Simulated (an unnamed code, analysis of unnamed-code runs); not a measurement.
**Migration in BaZrO3 (I4/mcm): H transfer from O to O, charge +1**

Aim: the barrier of one jump in BaZrO3 (I4/mcm) at charge +1: H transfer from O to O. The model is a cell of 80 host atoms with 1 H put in; H is the atom that moves.

Main program and level: unnamed code; plane-wave PAW DFT, PBEsol; nudged elastic band between two relaxed defect structures at fixed charge in a uniform background.

## (1) The structure

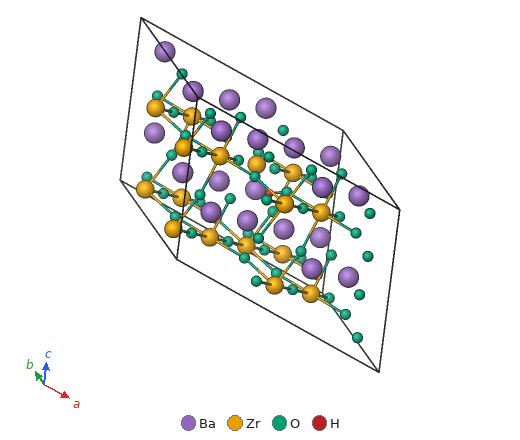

Start, viewed slightly off an axis; barium purple, zirconium orange, oxygen teal, hydrogen red. Some periodic images of atoms are drawn too.

The cell holds 81 atoms: 16 Ba, 16 Zr, 48 O and 1 H. Its edges and angles: a = 11.823 Å, b = 11.823 Å, c = 11.823 Å, α = 120.2°, β = 120.2°, γ = 89.7°. It derives from BaZrO3 (space group I4/mcm). Nearest the centre at fractional (0.495, 0.375, 0.370): H81 at 0.49 Å, O47 at 1.40 Å, Zr73 at 1.48 Å, O9 at 1.56 Å, O15 at 2.56 Å, O76 at 2.56 Å, Ba1 at 2.56 Å, Ba42 at 2.56 Å. The cell carries charge +1.

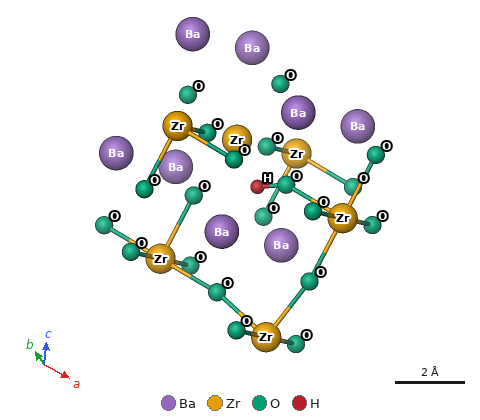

The atoms within 5 Å of the centre.

The cell's shortest repeat is 11.8 Å.

## (2) Relaxation of the start point, charge +1

The ends come first: from an unrelaxed start the top is counted from too high an energy, and the barrier comes out too low. Small random displacements break the symmetry of the ideal sites, so that the defect can distort if it gains by it. The charge of +1 is set by the electron count, and a uniform background keeps the cell neutral.

File qp1_c80k1s.start/input.yaml:

```yaml
crystal:
  lattice:
    - [-5.89717351, 5.89717351, 8.38025348]
    - [5.89717351, -5.89717351, 8.38025348]
    - [5.89717351, 5.89717351, -8.38025348]
  atoms:
    - { symbol: Ba, position: [0.375, 0.125, 0.25] }
    - { symbol: Ba, position: [0.125, 0.375, 0.25] }
    - { symbol: Zr, position: [0.0, 0.0, 0.0] }
    - { symbol: Zr, position: [0.25, 0.25, 0.0] }
    - { symbol: O, position: [0.375, 0.375, 0.0] }
    - { symbol: O, position: [0.125, 0.125, 0.0] }
    - { symbol: O, position: [0.11302673, 0.36302673, 0.47605345] }
    - { symbol: O, position: [0.38697327, 0.13697327, 0.02394655] }
    - { symbol: O, position: [0.36302673, 0.38697327, 0.25] }
    - { symbol: O, position: [0.13697327, 0.11302673, 0.25] }
    - { symbol: Ba, position: [0.375, 0.125, 0.75] }
    - { symbol: Ba, position: [0.125, 0.375, 0.75] }
    - { symbol: Zr, position: [0.0, 0.0, 0.5] }
    - { symbol: Zr, position: [0.25, 0.25, 0.5] }
    - { symbol: O, position: [0.375, 0.375, 0.5] }
    - { symbol: O, position: [0.125, 0.125, 0.5] }
    - { symbol: O, position: [0.11302673, 0.36302673, 0.97605345] }
    - { symbol: O, position: [0.38697327, 0.13697327, 0.52394655] }
    - { symbol: O, position: [0.36302673, 0.38697327, 0.75] }
    - { symbol: O, position: [0.13697327, 0.11302673, 0.75] }
    - { symbol: Ba, position: [0.375, 0.625, 0.25] }
    - { symbol: Ba, position: [0.125, 0.875, 0.25] }
    - { symbol: Zr, position: [0.0, 0.5, 0.0] }
    - { symbol: Zr, position: [0.25, 0.75, 0.0] }
    - { symbol: O, position: [0.375, 0.875, 0.0] }
    - { symbol: O, position: [0.125, 0.625, 0.0] }
    - { symbol: O, position: [0.11302673, 0.86302673, 0.47605345] }
    - { symbol: O, position: [0.38697327, 0.63697327, 0.02394655] }
    - { symbol: O, position: [0.36302673, 0.88697327, 0.25] }
    - { symbol: O, position: [0.13697327, 0.61302673, 0.25] }
    - { symbol: Ba, position: [0.375, 0.625, 0.75] }
    - { symbol: Ba, position: [0.125, 0.875, 0.75] }
    - { symbol: Zr, position: [0.0, 0.5, 0.5] }
    - { symbol: Zr, position: [0.25, 0.75, 0.5] }
    - { symbol: O, position: [0.375, 0.875, 0.5] }
    - { symbol: O, position: [0.125, 0.625, 0.5] }
    - { symbol: O, position: [0.11302673, 0.86302673, 0.97605345] }
    - { symbol: O, position: [0.38697327, 0.63697327, 0.52394655] }
    - { symbol: O, position: [0.36302673, 0.88697327, 0.75] }
    - { symbol: O, position: [0.13697327, 0.61302673, 0.75] }
    - { symbol: Ba, position: [0.875, 0.125, 0.25] }
    - { symbol: Ba, position: [0.625, 0.375, 0.25] }
    - { symbol: Zr, position: [0.5, 0.0, 0.0] }
    - { symbol: Zr, position: [0.75, 0.25, 0.0] }
    - { symbol: O, position: [0.875, 0.375, 0.0] }
    - { symbol: O, position: [0.625, 0.125, 0.0] }
    - { symbol: O, position: [0.61302673, 0.36302673, 0.47605345] }
    - { symbol: O, position: [0.88697327, 0.13697327, 0.02394655] }
    - { symbol: O, position: [0.86302673, 0.38697327, 0.25] }
    - { symbol: O, position: [0.63697327, 0.11302673, 0.25] }
    - { symbol: Ba, position: [0.875, 0.125, 0.75] }
    - { symbol: Ba, position: [0.625, 0.375, 0.75] }
    - { symbol: Zr, position: [0.5, 0.0, 0.5] }
    - { symbol: Zr, position: [0.75, 0.25, 0.5] }
    - { symbol: O, position: [0.875, 0.375, 0.5] }
    - { symbol: O, position: [0.625, 0.125, 0.5] }
    - { symbol: O, position: [0.61302673, 0.36302673, 0.97605345] }
    - { symbol: O, position: [0.88697327, 0.13697327, 0.52394655] }
    - { symbol: O, position: [0.86302673, 0.38697327, 0.75] }
    - { symbol: O, position: [0.63697327, 0.11302673, 0.75] }
    - { symbol: Ba, position: [0.875, 0.625, 0.25] }
    - { symbol: Ba, position: [0.625, 0.875, 0.25] }
    - { symbol: Zr, position: [0.5, 0.5, 0.0] }
    - { symbol: Zr, position: [0.75, 0.75, 0.0] }
    - { symbol: O, position: [0.875, 0.875, 0.0] }
    - { symbol: O, position: [0.625, 0.625, 0.0] }
    - { symbol: O, position: [0.61302673, 0.86302673, 0.47605345] }
    - { symbol: O, position: [0.88697327, 0.63697327, 0.02394655] }
    - { symbol: O, position: [0.86302673, 0.88697327, 0.25] }
    - { symbol: O, position: [0.63697327, 0.61302673, 0.25] }
    - { symbol: Ba, position: [0.875, 0.625, 0.75] }
    - { symbol: Ba, position: [0.625, 0.875, 0.75] }
    - { symbol: Zr, position: [0.5, 0.5, 0.5] }
    - { symbol: Zr, position: [0.75, 0.75, 0.5] }
    - { symbol: O, position: [0.875, 0.875, 0.5] }
    - { symbol: O, position: [0.625, 0.625, 0.5] }
    - { symbol: O, position: [0.61302673, 0.86302673, 0.97605345] }
    - { symbol: O, position: [0.88697327, 0.63697327, 0.52394655] }
    - { symbol: O, position: [0.86302673, 0.88697327, 0.75] }
    - { symbol: O, position: [0.63697327, 0.61302673, 0.75] }
    - { symbol: H, position: [0.535781, 0.373252, 0.409033] }
total_charge: 1
basis:
  ecutwfc: 420
  xc_grid: 2
hamiltonian:
  xc: pbesol
kpoints:
  mp_grid: { grid: [1, 1, 1], shift: [0.25, 0.25, 0.25] }
scf:
  occupations: { method: fixed }
  max_iter: 150
output:
  forces: true
relax:
  f_tol: 0.02
  max_steps: 70
  random_displacement: { amplitude: 0.03, seed: 5720 }
```

The run is started by

```
$ dft run input.yaml --threads 32 --pin off --max-ram 84787MiB --backend cuda --events-out ev --progress --plain --runs-dir out --max-vram 78GiB
```

Numbers of over 12 decimals in the logs are rounded to 6 here.

Output:

```text
[... repeated set-up lines and file paths are left out, and long positions are rounded to six places ...]
The last accepted step is kept in <dir> (removed where the run ends without a failure and the disk answers)
Engine: dft, aarch64-unknown-linux-gnu
Pseudopotentials: kind: paw
Pseudopotential: Ba, paw, valence charge 10, recommended cutoff 420 eV (normal), Ba.paw
Pseudopotential: Zr, paw, valence charge 12, recommended cutoff 420 eV (normal), Zr.paw
Pseudopotential: O, paw, valence charge 6, recommended cutoff 420 eV (normal), O.paw
Pseudopotential: H, paw, valence charge 1, recommended cutoff 420 eV (normal), H.paw
Functional definition: PBEsol
  exchange = pbesol_x
  correlation = pbesol_c
[...]
Crystal: 81 atoms, lattice volume = 1165.749 Å³
Basis set: ecut = 420 eV, 22805 PW (Γ), exchange–correlation on 160×160×160 points (8 copies of the dense FFT grid, shifted against one another)
Bands: 401, of which v1, the nominal top of the filled ones, is band 320 counted from 1 (319 counted from 0)
Symmetry: 1 space group operations
k-points: 1
Non-local potential: Ba, projectors of the file, l = 0: 3, l = 1: 2, l = 2: 2, l = 3: 2
Non-local potential: Zr, projectors of the file, l = 0: 3, l = 1: 2, l = 2: 2, l = 3: 2
Non-local potential: O, projectors of the file, l = 0: 2, l = 1: 2, l = 2: 1
Non-local potential: H, projectors of the file, l = 0: 2, l = 1: 1
PAW form: soft (Blöchl's): semilocal exchange-correlation on the pseudo side does not see the compensation charge
PAW frozen core: Ba, regenerated for the run's functional, and the local potential with it (the file was generated under x = pbe(κ = 0.804, μ = 0.219515), c = pbe(β = 0.066725))
PAW frozen core: Zr, regenerated for the run's functional, and the local potential with it (the file was generated under x = pbe(κ = 0.804, μ = 0.219515), c = pbe(β = 0.066725))
PAW frozen core: O, regenerated for the run's functional, and the local potential with it (the file was generated under x = pbe(κ = 0.804, μ = 0.219515), c = pbe(β = 0.066725))
PAW one-centre angular grid: Ba, 194 points (default); XC on 64 Gauss nodes
PAW one-centre angular grid: Zr, 590 points (default); XC on 64 Gauss nodes
PAW one-centre angular grid: O, 110 points (default); XC on 64 Gauss nodes
PAW one-centre angular grid: H, 110 points (default); XC on 64 Gauss nodes
Initial density: superposition of atomic densities (neutral atoms scaled as one to the charged cell's electrons: chi_scale 0, normalization atom), corrected by the library's trained network
Initial wavefunctions: pseudopotential atomic-orbital guess
[...]
Functional: x = pbesol(κ = 0.804, μ = 0.123457), c = pbesol(β = 0.046)
SCF iter   1: F=—  HF=-186952.340562 eV  |F-HF|=—  |Δ(HF+E_count)|=         —  Δρ=1.46e-2  dr2=2.29e0  ethr=1.77e-3  ⟨swp⟩=5.0  Hψ=1337  notcnv=0  defer=77
preconditioner: auto → Resta (q_TF=auto, 2.469 Å⁻¹)  ε∞=3.8  [insulator: Δε(μ)=3.309 eV  Ē_g=16.131 eV  n_scr=306 (ndim 8)  ℏωp=26.8 eV  f_vac=0.000  ε∞_Penn≈3.8]
SCF iter   2: F=—  HF=-186951.832201 eV  |F-HF|=—  |Δ(HF+E_count)|=   5.08e-1  Δρ=5.01e-3  dr2=2.06e-1  ethr=3.58e-4  ⟨swp⟩=3.0  Hψ=670  notcnv=0  defer=79
[...]
SCF iter   7: F=-186951.785826 eV  HF=-186951.785829 eV  |F-HF|=3.00e-6  |Δ(HF+E_count)|=   6.78e-6  Δρ=2.72e-5  dr2=6.73e-6  ethr=1.56e-9  ⟨swp⟩=5.0  Hψ=1543  notcnv=0
SCF 1 converged in 7 iterations: F = -186951.785826 eV  dr2 = 6.73e-6
  greatest PAW one-centre occupation: 0.996 electrons in one spin orbital (limit 2), on the Zr atom at site 72 (counted from 0), in its partial waves of l = 0
relax step   1: F+E_penalty+E_count = -186951.78582576 eV  Δ(F+E_penalty+E_count) = +0.000e0 eV  max|allowed force component| = 1.138e1 eV/Å  Δτ_max = 0.0000 Å  (7 SCF iters, dr2 threshold 1.00e-5 eV, accepted)
[...]
SCF 2 converged in 7 iterations: F = -186954.422330 eV  dr2 = 1.57e-5
relax step   2: F+E_penalty+E_count = -186954.42232976 eV  Δ(F+E_penalty+E_count) = -2.637e0 eV  max|allowed force component| = 3.338e0 eV/Å  Δτ_max = 0.1954 Å  (7 SCF iters, dr2 threshold 1.00e-4 eV, accepted)
[...]
SCF 3 converged in 5 iterations: F = -186955.136896 eV  dr2 = 7.97e-5
[...]
SCF 4 converged in 5 iterations: F = -186955.338282 eV  dr2 = 3.51e-5
[...]
SCF 5 converged in 7 iterations: F = -186955.361416 eV  dr2 = 5.38e-7
[...]
SCF 6 converged in 6 iterations: F = -186955.373740 eV  dr2 = 1.26e-6
[...]
SCF 7 converged in 6 iterations: F = -186955.377772 eV  dr2 = 1.08e-6
[...]
SCF 8 converged in 6 iterations: F = -186955.378158 eV  dr2 = 1.99e-7
[...]
SCF 9 converged in 5 iterations: F = -186955.380238 eV  dr2 = 4.31e-6
[...]
SCF 10 converged in 6 iterations: F = -186955.380727 eV  dr2 = 7.23e-8
[...]
SCF converged after 6 iterations
[...]
- { symbol: O, position: [0.374690, 0.875547, 0.001460] }
    - { symbol: O, position: [0.123309, 0.623550, -0.002176] }
    - { symbol: O, position: [0.111903, 0.864449, 0.476535] }
    - { symbol: O, position: [0.383384, 0.634379, 0.018552] }
    - { symbol: O, position: [0.363387, 0.882420, 0.249564] }
    - { symbol: O, position: [0.135649, 0.614758, 0.250588] }
    - { symbol: Ba, position: [0.372103, 0.627789, 0.753787] }
    - { symbol: Ba, position: [0.123869, 0.875364, 0.750693] }
    - { symbol: Zr, position: [-0.000377, 0.500409, 0.500262] }
    - { symbol: Zr, position: [0.247166, 0.753608, 0.500950] }
    - { symbol: O, position: [0.374561, 0.876529, 0.501523] }
    - { symbol: O, position: [0.124830, 0.626767, 0.501527] }
    - { symbol: O, position: [0.116504, 0.867403, 0.983605] }
    - { symbol: O, position: [0.385937, 0.641783, 0.527892] }
    - { symbol: O, position: [0.361806, 0.889404, 0.751394] }
    - { symbol: O, position: [0.133663, 0.615969, 0.749975] }
    - { symbol: Ba, position: [0.875960, 0.125323, 0.249130] }
    - { symbol: Ba, position: [0.632011, 0.380490, 0.241743] }
    - { symbol: Zr, position: [0.500268, 0.001561, 0.002005] }
    - { symbol: Zr, position: [0.750397, 0.250494, -0.000945] }
    - { symbol: O, position: [0.874087, 0.374354, -0.002161] }
    - { symbol: O, position: [0.625732, 0.126577, 0.001450] }
    - { symbol: O, position: [0.602904, 0.356102, 0.459172] }
    - { symbol: O, position: [0.884007, 0.135003, 0.018557] }
    - { symbol: O, position: [0.866948, 0.385987, 0.249565] }
    - { symbol: O, position: [0.639547, 0.111758, 0.251454] }
    - { symbol: Ba, position: [0.876665, 0.124580, 0.752755] }
    - { symbol: Ba, position: [0.623058, 0.374194, 0.750300] }
    - { symbol: Zr, position: [0.499673, 0.000460, 0.500257] }
    - { symbol: Zr, position: [0.755274, 0.244255, 0.499703] }
    - { symbol: O, position: [0.872563, 0.375333, 0.498980] }
    - { symbol: O, position: [0.623458, 0.126233, 0.498962] }
    - { symbol: O, position: [0.616013, 0.366909, 0.983616] }
    - { symbol: O, position: [0.889360, 0.139140, 0.528673] }
    - { symbol: O, position: [0.856532, 0.389918, 0.746649] }
    - { symbol: O, position: [0.633815, 0.116126, 0.749972] }
    - { symbol: Ba, position: [0.874662, 0.626126, 0.249960] }
    - { symbol: Ba, position: [0.623629, 0.873015, 0.249136] }
    - { symbol: Zr, position: [0.499295, 0.501074, -0.000509] }
    - { symbol: Zr, position: [0.749942, 0.750947, 0.001065] }
    - { symbol: O, position: [0.873471, 0.875162, -0.000889] }
    - { symbol: O, position: [0.623800, 0.625447, -0.000866] }
    - { symbol: O, position: [0.614771, 0.866376, 0.480726] }
    - { symbol: O, position: [0.887831, 0.638890, 0.026896] }
    - { symbol: O, position: [0.862597, 0.888124, 0.250900] }
    - { symbol: O, position: [0.634150, 0.617219, 0.250229] }
    - { symbol: Ba, position: [0.875905, 0.627058, 0.750291] }
    - { symbol: Ba, position: [0.625823, 0.881508, 0.753781] }
    - { symbol: Zr, position: [0.494986, 0.513537, 0.508695] }
    - { symbol: Zr, position: [0.749104, 0.751020, 0.500668] }
    - { symbol: O, position: [0.875017, 0.876726, 0.501547] }
    - { symbol: O, position: [0.624457, 0.628456, 0.503982] }
    - { symbol: O, position: [0.611257, 0.861610, 0.973081] }
    - { symbol: O, position: [0.881982, 0.633497, 0.517143] }
    - { symbol: O, position: [0.866060, 0.886135, 0.750645] }
    - { symbol: O, position: [0.640800, 0.608246, 0.749253] }
    - { symbol: H, position: [0.526366, 0.321912, 0.348442] }
```

Wall time 8.4 s (1 × NVIDIA GB200 with 32 threads of Arm Neoverse V2, shared host); peak memory 1.5 GiB; 33 s of CPU time.

Step by step:

```
step  energy less that of the first step (eV)  largest force component (eV/Å)
   1                                   0.0000                         11.3808
   2                                  -2.6365                          3.3379
   3                                  -3.3511                          1.1383
   4                                  -3.5525                          0.2837
   5                                  -3.5756                          0.2418
   6                                  -3.5879                          0.0965
   7                                  -3.5919                          0.1183
   8                                  -3.5923                          0.1133
   9                                  -3.5944                          0.0470
  10                                  -3.5949                          0.0087
```

The atoms that moved most (Å, from the sites as typed, ahead of the random displacement, the mean shift of all atoms taken out):

```
atom      dx      dy      dz  length
 H81  -0.607  -0.105   0.000   0.616
Ba42  -0.060  -0.034   0.175   0.189
 Ba1  -0.059  -0.034  -0.176   0.189
Zr73   0.159  -0.053   0.000   0.167
 O47  -0.083  -0.113   0.000   0.140
  O9  -0.035   0.116   0.000   0.121
Zr54  -0.069   0.069   0.000   0.097
 O59   0.034  -0.070   0.000   0.078
```

Neighbours of H81 at the end:

```
atom  distance (Å)
 O47         0.989
  O9         1.960
Zr73         2.290
Ba42         2.470
 Ba1         2.470
  O8         2.686
 O50         2.815
Zr54         2.851
```

This step gave:

```
free energy                                                                                       : -186955.3807 eV
r.m.s. move of the farther half of the atoms                                                      : 0.02866 Å
largest move from the ideal geometry of this structure, a common shift of the far atoms taken out : 0.6244 Å
```

The relaxation gained 3.595 eV and ended with a largest force component of 0.0087 eV/Å.

[end of part 1 of 3]

[Logs are printed without paths, hosts, clocks, repeated set-up lines and the standing remarks that a program may print on its own settings, such as how far it seeks lower states.]

[Hosts, paths, dates, database ids (printed as entryN), source tags and the programs' standing remarks are cut or masked in the printed files.]
